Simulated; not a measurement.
**C4H8O2: a spread of methods and bases**

Aim: run C4H8O2 under a spread of inputs, and see what each costs and gives.

Computed with an electronic-structure code, Gaussian basis. Level: the settings change from run to run.

## Step 1: The geometry

The geometry comes from an earlier relaxation with PBE0-D4 in a triple-zeta def2 set; it is a stationary point, not always the lowest conformer.

14 atoms, charge 0, spin multiplicity 1.

Atoms are counted from 1 here; the program's logs count them from 0.

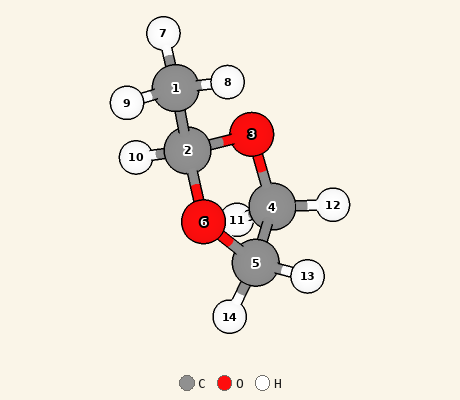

The structure; carbon grey, oxygen red, hydrogen white; atoms are numbered from 1 in the order of the file.

## Step 2: PBE0/def2-mTZVP

This run has a point charge of -1.00 e beside it.

in.yaml

```yaml
crystal:
  periodic: [false, false, false]
  atoms:
    - {symbol: C, position_ang: [-0.003441, -1.524936, -1.375514]}
    - {symbol: C, position_ang: [-0.284853, -0.665634, -0.179994]}
    - {symbol: O, position_ang: [0.889555, -0.411990, 0.540934]}
    - {symbol: C, position_ang: [0.591418, 0.740466, 1.295639]}
    - {symbol: C, position_ang: [-0.297391, 1.554388, 0.352524]}
    - {symbol: O, position_ang: [-0.776473, 0.597663, -0.575755]}
    - {symbol: H, position_ang: [0.376519, -2.496319, -1.056061]}
    - {symbol: H, position_ang: [0.737212, -1.036895, -2.010261]}
    - {symbol: H, position_ang: [-0.920753, -1.675858, -1.945707]}
    - {symbol: H, position_ang: [-1.024975, -1.140773, 0.490286]}
    - {symbol: H, position_ang: [0.053468, 0.470345, 2.214481]}
    - {symbol: H, position_ang: [1.524179, 1.237363, 1.561367]}
    - {symbol: H, position_ang: [0.265299, 2.319329, -0.190053]}
    - {symbol: H, position_ang: [-1.129762, 2.032842, 0.878093]}
basis:
  gaussian: {orbitals: def2-mTZVP, point_charges: [{charge: -1.00, position_ang: [5.178, 0.120, -0.977]}]}
hamiltonian: {xc: {name: PBE0}}
output: {forces: true}
```

Started as:

```
$ dft run in.yaml --threads 2 --pin off --events-out ev --progress --plain --max-ram 32768MiB --backend cpu
```

Standard output, cut to the lines that bear on the results:

```text
Functional definition: PBE0
  name "PBE0"
  cite "Adamo & Barone, J. Chem. Phys. 110, 6158 (1999) doi:10.1063/1.478522"
  cite "Perdew, Burke & Ernzerhof, Phys. Rev. Lett. 77, 3865 (1996) doi:10.1103/PhysRevLett.77.3865"
  parent pbe
[...]
1412 factors; integrals over basis functions are off by at most 9.6e-4 eV
[...]
mean field -8365.27663909 eV, -307.4182462983 hartree, gradient 2.7e-5 eV, S^2 0.000000; 0 other end points of the search recorded, 0 dependent functions left out
[...]
reference -8365.27667329 eV, -307.4182475551 hartree; 24, 24 occupied and 124, 124 virtual orbitals, 1412 factors
Total energy: -8365.27667329 eV, -307.4182475551 hartree
Atom 0 at    -0.003441    -1.524936    -1.375514 Å, force     0.019441     0.017899    -0.047730 eV/Å
Atom 1 at    -0.284853    -0.665634    -0.179994 Å, force     0.274027    -0.029960     0.088937 eV/Å
Atom 2 at     0.889555    -0.411990     0.540934 Å, force    -0.191955    -0.075638     0.044527 eV/Å
Atom 3 at     0.591418     0.740466     1.295639 Å, force     0.154785     0.011992    -0.069298 eV/Å
Atom 4 at    -0.297391     1.554388     0.352524 Å, force     0.104605     0.053518     0.015847 eV/Å
Atom 5 at    -0.776473     0.597663    -0.575755 Å, force    -0.260155     0.093984    -0.142424 eV/Å
Atom 6 at     0.376519    -2.496319    -1.056061 Å, force     0.039365     0.017390    -0.008472 eV/Å
Atom 7 at     0.737212    -1.036895    -2.010261 Å, force     0.039741    -0.038652     0.052545 eV/Å
Atom 8 at    -0.920753    -1.675858    -1.945707 Å, force    -0.054220    -0.009081    -0.014587 eV/Å
Atom 9 at    -1.024975    -1.140773     0.490286 Å, force    -0.065336    -0.017690     0.032749 eV/Å
Atom 10 at     0.053468     0.470345     2.214481 Å, force    -0.058385    -0.008553     0.054379 eV/Å
Atom 11 at     1.524179     1.237363     1.561367 Å, force     0.017483    -0.040843    -0.051292 eV/Å
Atom 12 at     0.265299     2.319329    -0.190053 Å, force     0.018631    -0.028320     0.017722 eV/Å
Atom 13 at    -1.129762     2.032842     0.878093 Å, force    -0.054094     0.020460     0.027570 eV/Å
Dipole moment:     0.190183     0.116225     0.177160 e Å
```

Wall time 4.6 s (2 threads of AMD EPYC 7R13, shared host); peak memory 0.38 GiB.

Largest force 0.311 eV/Å, dipole 1.37 D.

## Step 3: revPBE/6-31++G**

Options: charge +1, multiplicity 2.

in.yaml, as its differences from that of step 2:

```diff
@@ -18,4 +18,6 @@
 basis:
-  gaussian: {orbitals: def2-mTZVP, point_charges: [{charge: -1.00, position_ang: [5.178, 0.120, -0.977]}]}
-hamiltonian: {xc: {name: PBE0}}
+  gaussian: {orbitals: "6-31++G**"}
+total_charge: 1
+magnetization: {spin_polarized: true, initial_magnetization: 1}
+hamiltonian: {xc: {name: revPBE}}
 output: {forces: true}
```

The command is unchanged.

Standard output, cut to the lines that bear on the results:

```text
Functional definition: revPBE
  name "revPBE"
  cite "Zhang & Yang, Phys. Rev. Lett. 80, 890 (1998) doi:10.1103/PhysRevLett.80.890"
  cite "Perdew, Burke & Ernzerhof, Phys. Rev. Lett. 77, 3865 (1996) doi:10.1103/PhysRevLett.77.3865"
[...]
1580 factors; their error is unknown
[...]
mean field -8360.81540591 eV, -307.2542990030 hartree, gradient 3.5e-5 eV, S^2 0.751923; 4 other end points of the search recorded, 0 dependent functions left out
[...]
reference -8360.81551631 eV, -307.2543030601 hartree; 24, 23 occupied and 138, 139 virtual orbitals, 1580 factors
Total energy: -8360.81551631 eV, -307.2543030601 hartree
Atom 0 at    -0.003441    -1.524936    -1.375514 Å, force    -0.095293    -0.662751    -0.873792 eV/Å
Atom 1 at    -0.284853    -0.665634    -0.179994 Å, force     1.574521     0.702471    -0.938757 eV/Å
[...]
Atom 4 at    -0.297391     1.554388     0.352524 Å, force     0.686791     0.594869     0.339371 eV/Å
Atom 5 at    -0.776473     0.597663    -0.575755 Å, force    -1.488799    -0.335745    -0.074343 eV/Å
Atom 6 at     0.376519    -2.496319    -1.056061 Å, force     0.092901    -0.249069     0.213518 eV/Å
Atom 7 at     0.737212    -1.036895    -2.010261 Å, force     0.209786     0.170366    -0.149403 eV/Å
Atom 8 at    -0.920753    -1.675858    -1.945707 Å, force    -0.286739    -0.055713    -0.157594 eV/Å
Atom 9 at    -1.024975    -1.140773     0.490286 Å, force    -0.541194    -0.246553     0.373723 eV/Å
Atom 10 at     0.053468     0.470345     2.214481 Å, force     0.017100    -0.257920     0.262835 eV/Å
Atom 11 at     1.524179     1.237363     1.561367 Å, force     0.304969     0.092677     0.119443 eV/Å
Atom 12 at     0.265299     2.319329    -0.190053 Å, force    -0.074742     0.389074    -0.508608 eV/Å
Atom 13 at    -1.129762     2.032842     0.878093 Å, force    -0.434590     0.231238    -0.056789 eV/Å
Dipole moment:    -0.179091     0.156339     0.252179 e Å
```

Run time: 14 s. Hardware: 2 threads of AMD EPYC 7R13, shared host; peak memory 0.31 GiB.

Largest force 1.963 eV/Å, ⟨S²⟩ 0.752.

## Step 4: B3LYP/def2-TZVP

Options: a grid of angular degree 11, D4 dispersion, high accuracy.

in.yaml, as its differences from that of step 3:

```diff
@@ -18,6 +18,5 @@
 basis:
-  gaussian: {orbitals: "6-31++G**"}
-total_charge: 1
-magnetization: {spin_polarized: true, initial_magnetization: 1}
-hamiltonian: {xc: {name: revPBE}}
+  gaussian: {orbitals: def2-TZVP, final_grid: {core_spheres: 5, valence_spheres: 4, degree: 11}}
+hamiltonian: {xc: {name: B3LYP}, dispersion: d4}
+accuracy: high
 output: {forces: true}
```

The command is unchanged.

Standard output, cut to the lines that bear on the results:

```text
Functional definition: B3LYP
  name "B3LYP"
  cite "Stephens, Devlin, Chabalowski & Frisch, J. Phys. Chem. 98, 11623 (1994) doi:10.1021/j100096a001"
  cite "Becke, Phys. Rev. A 38, 3098 (1988) doi:10.1103/PhysRevA.38.3098"
  cite "Lee, Yang & Parr, Phys. Rev. B 37, 785 (1988) doi:10.1103/PhysRevB.37.785"
  cite "Vosko, Wilk & Nusair, Can. J. Phys. 58, 1200 (1980) doi:10.1139/p80-159"
[...]
4461 factors; integrals over basis functions are off by at most 6.6e-9 eV
[...]
mean field -8375.58359535 eV, -307.7970199546 hartree, gradient 3.1e-8 eV, S^2 0.000000; 0 other end points of the search recorded, 0 dependent functions left out
[...]
reference -8375.58368148 eV, -307.7970231200 hartree; 24, 24 occupied and 210, 210 virtual orbitals, 4461 factors
Total energy: -8376.00715126 eV, -307.8125853474 hartree
[...]
Atom 4 at    -0.297391     1.554388     0.352524 Å, force    -0.028049     0.303696     0.031891 eV/Å
Atom 5 at    -0.776473     0.597663    -0.575755 Å, force    -0.288332     0.086157    -0.280808 eV/Å
Atom 6 at     0.376519    -2.496319    -1.056061 Å, force     0.059557     0.019462    -0.049097 eV/Å
Atom 7 at     0.737212    -1.036895    -2.010261 Å, force    -0.013757    -0.009058    -0.051444 eV/Å
Atom 8 at    -0.920753    -1.675858    -1.945707 Å, force     0.033758    -0.007446    -0.020841 eV/Å
Atom 9 at    -1.024975    -1.140773     0.490286 Å, force    -0.010940    -0.025382    -0.014558 eV/Å
Atom 10 at     0.053468     0.470345     2.214481 Å, force     0.000378     0.107742     0.019393 eV/Å
Atom 11 at     1.524179     1.237363     1.561367 Å, force    -0.010660     0.018761     0.023103 eV/Å
Atom 12 at     0.265299     2.319329    -0.190053 Å, force     0.023877     0.032896     0.086949 eV/Å
Atom 13 at    -1.129762     2.032842     0.878093 Å, force     0.004816     0.031076    -0.002095 eV/Å
Dipole moment:    -0.029946     0.105780     0.212681 e Å
```

It took 32 s on 2 threads of AMD EPYC 7R13, shared host; peak memory 1.7 GiB.

Largest force 0.467 eV/Å, dipole 1.15 D.

## Step 5: wB97/cc-pVTZ-DK

This run has charge +1, multiplicity 2, coordinates scaled by 1.12, finite nuclei, high accuracy.

in.yaml

```yaml
crystal:
  periodic: [false, false, false]
  atoms:
    - {symbol: C, position_ang: [-0.003854, -1.707928, -1.540576]}
    - {symbol: C, position_ang: [-0.319036, -0.745510, -0.201593]}
    - {symbol: O, position_ang: [0.996301, -0.461429, 0.605846]}
    - {symbol: C, position_ang: [0.662388, 0.829322, 1.451116]}
    - {symbol: C, position_ang: [-0.333077, 1.740915, 0.394827]}
    - {symbol: O, position_ang: [-0.869650, 0.669382, -0.644845]}
    - {symbol: H, position_ang: [0.421701, -2.795878, -1.182789]}
    - {symbol: H, position_ang: [0.825678, -1.161322, -2.251492]}
    - {symbol: H, position_ang: [-1.031243, -1.876961, -2.179192]}
    - {symbol: H, position_ang: [-1.147972, -1.277666, 0.549120]}
    - {symbol: H, position_ang: [0.059884, 0.526786, 2.480219]}
    - {symbol: H, position_ang: [1.707080, 1.385846, 1.748731]}
    - {symbol: H, position_ang: [0.297135, 2.597649, -0.212859]}
    - {symbol: H, position_ang: [-1.265333, 2.276783, 0.983464]}
basis:
  gaussian: {orbitals: cc-pVTZ-DK, nuclear_model: gaussian}
total_charge: 1
magnetization: {spin_polarized: true, initial_magnetization: 1}
hamiltonian: {xc: {name: wB97}}
accuracy: high
```

Started as:

```
$ dft run in.yaml --threads 2 --pin off --events-out ev --progress --plain --max-ram 32768MiB --backend cuda --devices 0, --max-vram 18GiB
```

Standard output, cut to the lines that bear on the results:

```text
Functional definition: wB97
  name "wB97"
  cite "Chai & Head-Gordon, J. Chem. Phys. 128, 084106 (2008) doi:10.1063/1.2834918"
  cite "Becke, J. Chem. Phys. 107, 8554 (1997) doi:10.1063/1.475007"
[...]
  # The coefficients of nought are those of the uniform gas.
[...]
      + integral(e_c_pw_opposite_spin*poly(b97_u_opposite, 1, cos1, cos2, cos3, cos4))
5463 factors; integrals over basis functions are off by at most 2.2e-8 eV
881 factors; integrals over basis functions are off by at most 2.5e-9 eV
[...]
mean field -8364.32746707 eV, -307.3833648700 hartree, gradient 9.3e-8 eV, S^2 0.757775; 2 other end points of the search recorded, 0 dependent functions left out
reference -8364.32746586 eV, -307.3833648255 hartree; 24, 23 occupied and 268, 269 virtual orbitals, 5463 factors
Total energy: -8364.32746586 eV, -307.3833648255 hartree
Relativity: scalar
```

Wall time 19 s (1 × H100 (card shared with other runs) with 2 threads of AMD EPYC 7R13, shared host); peak host memory 1.8 GiB.

⟨S²⟩ 0.758.

## Step 6: wB97X-V/aug-cc-pVDZ

This run has charge +1, multiplicity 2, density fitting with cc-pVTZ-jkfit, a point charge of 0.50 e beside it, high accuracy.

in.yaml

```yaml
crystal:
  periodic: [false, false, false]
  atoms:
    - {symbol: C, position_ang: [-0.003441, -1.524936, -1.375514]}
    - {symbol: C, position_ang: [-0.284853, -0.665634, -0.179994]}
    - {symbol: O, position_ang: [0.889555, -0.411990, 0.540934]}
    - {symbol: C, position_ang: [0.591418, 0.740466, 1.295639]}
    - {symbol: C, position_ang: [-0.297391, 1.554388, 0.352524]}
    - {symbol: O, position_ang: [-0.776473, 0.597663, -0.575755]}
    - {symbol: H, position_ang: [0.376519, -2.496319, -1.056061]}
    - {symbol: H, position_ang: [0.737212, -1.036895, -2.010261]}
    - {symbol: H, position_ang: [-0.920753, -1.675858, -1.945707]}
    - {symbol: H, position_ang: [-1.024975, -1.140773, 0.490286]}
    - {symbol: H, position_ang: [0.053468, 0.470345, 2.214481]}
    - {symbol: H, position_ang: [1.524179, 1.237363, 1.561367]}
    - {symbol: H, position_ang: [0.265299, 2.319329, -0.190053]}
    - {symbol: H, position_ang: [-1.129762, 2.032842, 0.878093]}
basis:
  gaussian: {orbitals: aug-cc-pVDZ, fitting: {mean_field: cc-pVTZ-jkfit}, point_charges: [{charge: 0.50, position_ang: [5.479, 0.800, 0.924]}]}
total_charge: 1
magnetization: {spin_polarized: true, initial_magnetization: 1}
hamiltonian: {xc: {name: wB97X-V}}
accuracy: high
```

Started as:

```
$ dft run in.yaml --threads 2 --pin off --events-out ev --progress --plain --max-ram 32768MiB --backend cpu
```

Standard output, cut to the lines that bear on the results:

```text
Functional definition: wB97X-V
  name "wB97X-V"
  cite "Mardirossian & Head-Gordon, Phys. Chem. Chem. Phys. 16, 9904 (2014) doi:10.1039/C3CP54374A"
  cite "Becke, J. Chem. Phys. 107, 8554 (1997) doi:10.1063/1.475007"
  cite "Vydrov & Van Voorhis, J. Chem. Phys. 133, 244103 (2010) doi:10.1063/1.3521275"
[...]
      + integral(e_c_pw_opposite_spin*poly(b97_u_opposite, cos0, cos1)) + vv10(b, c)
714 factors; integrals over basis functions are off by at most 1.5e-1 eV
714 factors; integrals over basis functions are off by at most 7.5e-4 eV
[...]
mean field -8359.84719097 eV, -307.2187177600 hartree, gradient 9.8e-8 eV, S^2 0.754988; 2 other end points of the search recorded, 0 dependent functions left out
reference -8359.84719041 eV, -307.2187177395 hartree; 24, 23 occupied and 186, 187 virtual orbitals, 714 factors
Total energy: -8359.84719041 eV, -307.2187177395 hartree
```

Run time: 98 s. Hardware: 2 threads of AMD EPYC 7R13, shared host; peak memory 1.3 GiB.

⟨S²⟩ 0.755.

[end of part 1 of 2]
